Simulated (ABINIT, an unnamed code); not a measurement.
# A GW chain in ABINIT: CsCaH3 (Pm-3m), part 3 of 3

Aim: the G0W0 gap of CsCaH3 (Pm-3m) on LDA, step by step.

ABINIT 10.8.3.22 (patched build); LDA and many-body steps on it, plane waves. Known limits of the many-body steps: not at the basis limit; no spin-orbit coupling; coarse k mesh.

So far. Step 4 (Empty states on the mesh, 2×2×2 mesh, 187 bands): On this mesh the gap is 2.810 eV. Step 5 (Screening, 2×2×2 mesh, 171 bands, screening to 176.9 eV): Local fields lower ε∞ by 11 %. On a Γ-centred mesh this coarse the value itself is usually too large, while a short band sum pulls it down.

## 6. Self-energy, 2×2×2 mesh, 171 bands, screening to 176.9 eV

The self-energy is evaluated for the states that the input lists, and the levels follow from it, in one-shot runs by the linearised quasiparticle equation.

This step: G0W0 on LDA, plane waves, norm-conserving pseudopotentials.

Contents of run.abi:

```
acell 3*1.0 Angstrom
rprim 
  4.621186000000 0.000000000000 0.000000000000
  0.000000000000 4.621186000000 0.000000000000
  0.000000000000 0.000000000000 4.621186000000
ntypat 3
znucl 55 20 1
natom 5
typat 1 2 3 3 3
xred 
  0.000000000000 0.000000000000 0.000000000000
  0.500000000000 0.500000000000 0.500000000000
  0.500000000000 0.000000000000 0.500000000000
  0.000000000000 0.500000000000 0.500000000000
  0.500000000000 0.500000000000 0.000000000000
pp_dirpath "pseudos"
pseudos "Cs.upf, Ca.upf, H.upf"
ecut 31
ngkpt 2 2 2
nshiftk 1
shiftk 0 0 0
kptopt 1
chksymbreak 0
istwfk *1
occopt 1
irdwfk 1
optdriver 4
nband 171
gwcalctyp 0
ecutsigx 31
symsigma 1
nkptgw 2
kptgw 
  0.5000000000 0.5000000000 0.0000000000
  0.0000000000 0.0000000000 0.0000000000
bdgw 
  10 14
  10 14
ecuteps 6.5
irdscr 1
ppmodel 1
indata_prefix "in"
outdata_prefix "out"
tmpdata_prefix "tmp"
```

Launch:

```
$ abinit run.abi > log
```

Numbers of over 12 decimals in the logs are rounded to 6 here.

What it wrote:

```text
.Version 10.8.3.22 of ABINIT. v10.8.2 released Aug 2026.

 Symmetries : space group Pm -3 m (#221); Bravais cP (primitive cubic)
[... echo of the input left out ...]
== DATASET  1 ==================================================================
-   mpi_nproc: 1, omp_nthreads: -1 (-1 if OMP is not activated)

--- !DatasetInfo
iteration_state: {dtset: 1, }
dimensions: {natom: 5, nkpt: 4, mband: 171, nsppol: 1, nspinor: 1, nspden: 1, mpw: 5520, }
cutoff_energies: {ecut:  31.0, pawecutdg:  -1.0, }
electrons: {nelect:   2.20000000E+01, charge:   0.00000000E+00, occopt:   1.00000000E+00, tsmear:   1.00000000E-02, }

 SIGMA: Calculation of the GW corrections

 Based on a program developped by R.W. Godby, V. Olevano, G. Onida, and L. Reining.
 Incorporated in ABINIT by V. Olevano, G.-M. Rignanese, and M. Torrent.
.Using double precision arithmetic ; gwpc =  8

[... cell and pseudopotentials left out ...]
--------------------------------------------------------------------------------

 ==== K-mesh for the wavefunctions ====
 Number of points in the irreducible wedge :     4
[... list of points left out ...]
 Together with 48 symmetry operations and time-reversal symmetry
 yields     8 points in the full Brillouin Zone.

 ==== Q-mesh for screening function ====
 Number of points in the irreducible wedge :     4
[... list of points left out ...]
 Together with 48 symmetry operations and time-reversal symmetry
 yields     8 points in the full Brillouin Zone.

 vcoul_init : cutoff-mode = AUXILIARY_FUNCTION
 q-points for optical limit:   1
     1)      0.000010    0.000020    0.000030
 setmesh: FFT mesh size selected  =    45x   45x   45
          total number of points  =        91125

 Number of electrons calculated from density =   22.0000; Expected =   22.0000
 average of density, n =  0.033034
 r_s =    1.9334
 omega_plasma =   17.5323 [eV]

 === KS Band Gaps ===
  >>>> For spin  1
   Minimum direct gap =   2.8099 [eV], located at k-point      :   0.5000  0.5000  0.0000
   Fundamental gap    =   2.8099 [eV], Top of valence bands at :   0.5000  0.5000  0.0000
                                       Bottom of conduction at :   0.5000  0.5000  0.0000
 SIGMA fundamental parameters:
 PLASMON POLE MODEL  1
 number of plane-waves for SigmaX                 5449
 number of plane-waves for SigmaC and W            515
 number of plane-waves for wavefunctions          5449
 number of bands                                   171
 number of independent spin polarizations            1
 number of spinorial components                      1
 number of k-points in IBZ                           4
 number of q-points in IBZ                           4
 number of symmetry operations                      48
 number of k-points in BZ                            8
 number of q-points in BZ                            8
 number of frequencies for dSigma/dE                 9
 frequency step for dSigma/dE [eV]                0.25
 number of omega for Sigma on real axis              0
 max omega for Sigma on real axis  [eV]           0.00
 zcut for avoiding poles [eV]                     0.10

 EPSILON^-1 parameters (SCR file):
 dimension of the eps^-1 matrix on file            515
 dimension of the eps^-1 matrix used               515
 number of plane-waves for wavefunctions          5449
 number of bands                                   171
 number of q-points in IBZ                           4
 number of frequencies                               2
 number of real frequencies                          1
 number of imag frequencies                          1

 matrix elements of self-energy operator (all in [eV])

 Perturbative Calculation

--- !SelfEnergy_ee
iteration_state: {dtset: 1, }
kpoint     : [   0.500,    0.500,    0.000, ]
spin       : 1
KS_gap     :    2.810
QP_gap     :    5.158
Delta_QP_KS:    2.348
data: !SigmaeeData |
     Band     E0 <VxcDFT>   SigX SigC(E0)      Z dSigC/dE  Sig(E)    E-E0       E
       10   1.393 -10.765 -14.152   1.810   0.777  -0.287 -11.990  -1.225   0.169
       11   1.393 -10.765 -14.152   1.810   0.777  -0.287 -11.990  -1.225   0.169
       12   4.203  -8.802  -3.896  -3.532   0.817  -0.223  -7.679   1.123   5.327
       13   5.627 -10.663  -4.769  -3.946   0.805  -0.243  -9.096   1.567   7.194
       14   5.627 -10.663  -4.769  -3.946   0.805  -0.243  -9.096   1.567   7.194

--- !SelfEnergy_ee
iteration_state: {dtset: 1, }
kpoint     : [   0.000,    0.000,    0.000, ]
spin       : 1
KS_gap     :    6.031
QP_gap     :    9.088
Delta_QP_KS:    3.056
data: !SigmaeeData |
     Band     E0 <VxcDFT>   SigX SigC(E0)      Z dSigC/dE  Sig(E)    E-E0       E
       10   0.726 -10.488 -13.531   1.749   0.770  -0.298 -11.485  -0.997  -0.271
       11   0.726 -10.488 -13.531   1.749   0.770  -0.298 -11.485  -0.997  -0.271
       12   6.757 -12.781  -5.761  -4.455   0.803  -0.245 -10.722   2.059   8.817
       13   6.757 -12.781  -5.761  -4.455   0.803  -0.245 -10.722   2.059   8.817
       14   6.757 -12.781  -5.761  -4.455   0.803  -0.245 -10.722   2.059   8.817

== END DATASET(S) ==============================================================
================================================================================

 -outvars: echo values of variables after computation  --------
           etotal      0.0000000000E+00
            nband         171
             nkpt           4
          spgroup         221
 [... the other variables as echoed above ...]

 Calculation completed.
```

This step gave:

```yaml
g0w0_gap_on_the_points_computed: 5.158 eV
starting_gap_on_the_mesh: 2.810 eV
k_of_the_valence_top: 0.5, 0.5, 0
k_of_the_conduction_bottom: 0.5, 0.5, 0
z_at_the_valence_top: 0.777
z_at_the_conduction_bottom: 0.817
least_direct_g0w0_gap_on_the_computed_points: 5.158 eV
```

The gap on the mesh goes from 2.81 eV to 5.16 eV, a correction of +2.35 eV.

Limits: finite bands, cutoff and mesh; no spin-orbit coupling; coarse k mesh. v1 is the top filled band, c1 the lowest empty one. The levels before and after the correction (eV, zero at the valence-band top of each column):

|  | conduction bottom | valence top |
| --- | --- | --- |
| Kohn-Sham | 2.81 | 0.00 |
| G0W0 | 5.16 | 0.00 |

|  | level | energy (eV) |
| --- | --- | --- |
| Kohn-Sham | (0.5 0.5 0) v2-v1 | 0.000 |
| Kohn-Sham | (0.5 0.5 0) c1 | 2.810 |
| Kohn-Sham | (0.5 0.5 0) c2-c3 | 4.233 |
| G0W0 | (0.5 0.5 0) v2-v1 | 0.000 |
| G0W0 | (0.5 0.5 0) c1 | 5.158 |
| G0W0 | (0.5 0.5 0) c2-c3 | 7.025 |

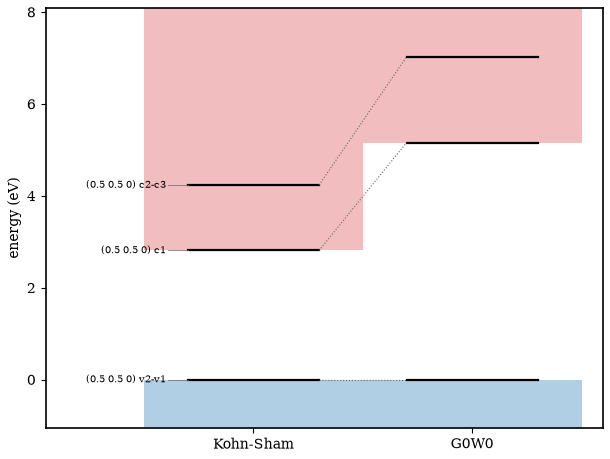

Levels before and after the correction. Shaded: valence and conduction bands.

## 8. Outcome

```json
{
  "LDA gap": "2.81 eV, direct",
  "G0W0 gap on the mesh": "5.16 eV",
  "GW settings": "2×2×2 mesh, 171 bands, screening to 176.9 eV, Godby-Needs plasmon pole",
  "known limits": "not at the basis limit; no spin-orbit coupling; coarse k mesh"
}
```

**Reading.** G0W0 moves the gap on the mesh from 2.81 eV to 5.16 eV (+2.35 eV), with Z of 0.78 and 0.82 at the edges. Local fields lower the RPA ε∞ on this mesh from 4.90 to 4.34; a Γ-centred mesh this coarse tends to raise both, most where the direct gap is narrow, while a short band sum lowers them. Only 2 of the mesh's irreducible points were corrected, so a valley elsewhere could overtake. Bands and cutoff are finite, so the gap is not at the basis limit. The miss can reach some tenths of an eV and take either sign; the mesh is an error of its own. In the G0W0 run levels were corrected at 2 k points alone, so a gap called «on the mesh» is the least over those, and an edge elsewhere would be missed. The 2×2×2 mesh is coarse for this cell, which bears on the long-range parts of exchange and screening. This is the ideal cubic cell; many perovskites, halides above all, are cubic only on average, and local tilts or off-centring can widen the gap. The many-body steps are scalar-relativistic: spin-orbit coupling is not in them.

[Paths, hosts, dates, memory and timing lines, banners, echoed tables and standing remarks are left out of the program output.]

[Logs are printed without paths, hosts, clocks, repeated set-up lines and the standing remarks that a program may print on its own settings, such as how far it seeks lower states.]

[Runs of the session that timed out or met a known fault of the program may be left out.]

[Hosts, paths, dates, database ids (printed as entryN), source tags and the programs' standing remarks are cut or masked in the printed files.]

[G0W0 gaps are taken among the corrected bands and points alone; a level outside them can change the order at an edge.]

[Where the unnamed code stands beside ABINIT at settings called matched, ABINIT's density can come from a denser mesh and the files from another edition; pairs whose starting gaps differed by over 0.03 eV were left out, so agreement reads better than it is.]
